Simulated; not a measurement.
# Which axis? Three views of Hf₂Ge

Hf₂Ge in the tetragonal space group I4/mcm, a = 6.545 Å and c = 5.261 Å. This is the relaxed structure, by PBEsol.

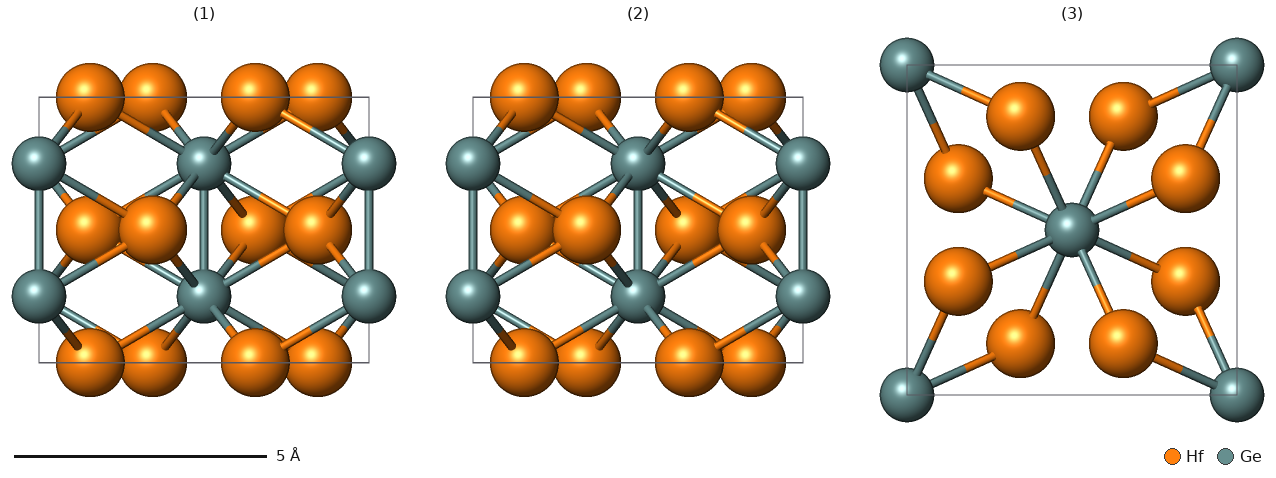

## Read from the plot

1. Which panel looks down c?

## Answers

1. Panel (3). Down c the outline of a tetragonal cell is a square, 6.55 Å on a side. The other two show rectangles of 6.55 by 5.26 Å.

Atoms that lie behind one another merge in such a view: the 22 balls drawn show at 18 places down a, 18 places down b and 13 places down c.

Whether Hf₂Ge takes this structure at room conditions isn't tested here.

Measured cost: 64 s on 4 threads of Arm Neoverse V1, shared host (cell relaxation, PBEsol, Hf2Ge, 6 atoms, k-mesh 9×9×9, cutoff 420 eV).
